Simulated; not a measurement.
# ε₂ of PbF₂: r²SCAN, LDA and PBE compared

Fluorocronite (PbF₂), cubic, space group Fm3̄m (No. 225), with a = 5.927 Å. The same cell was run with r²SCAN, LDA and PBE on 8 × 8 × 8 k-points, from independent transitions between the bands. The plot shows ε₂.

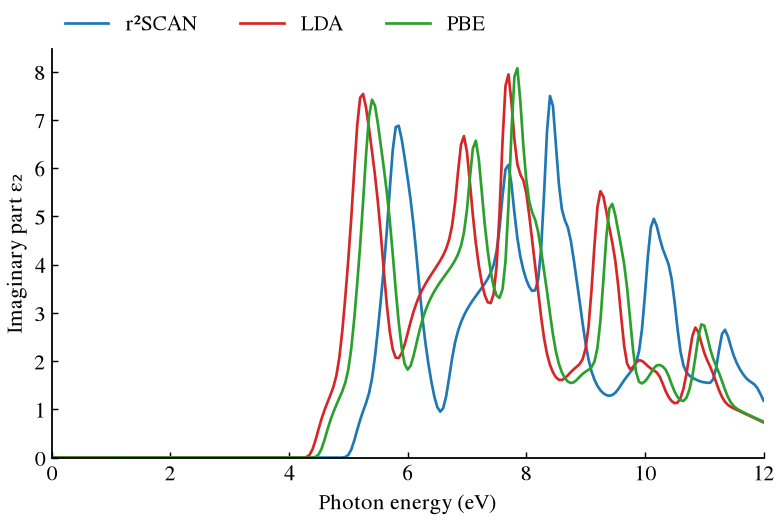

| functional | smallest vertical gap (eV) | ε∞ |
| --- | --- | --- |
| r²SCAN | 5.07 | 3.44 |
| LDA | 4.42 | 3.85 |
| PBE | 4.57 | 3.72 |

r²SCAN opens the widest vertical gap, 5.07 eV, 0.65 eV more than LDA, and has the lowest ε∞. Small bumps can be left over from the k-mesh. The attraction between electron and hole is left out; with a gap this wide it binds excitons that shape the first part of a measured spectrum. Local fields are left out. All of these functionals as a rule give too small a gap. Spin–orbit coupling, sizeable for Pb, isn't included.

Values given without a source come from calculations.

What the underlying runs cost (SCF and optical response, PbF2, 3 atoms, k-mesh 7×7×7, dense mesh 8×8×8), all on 4 threads of Intel Xeon Platinum 8259CL at 2.50GHz (Skylake/Cascade Lake), shared host:

| level | cutoff | wall time |
| --- | --- | --- |
| PBE | 420 eV | 6 s |
| LDA | 420 eV | 6.4 s |
| r2SCAN | 500 eV | 11 s |
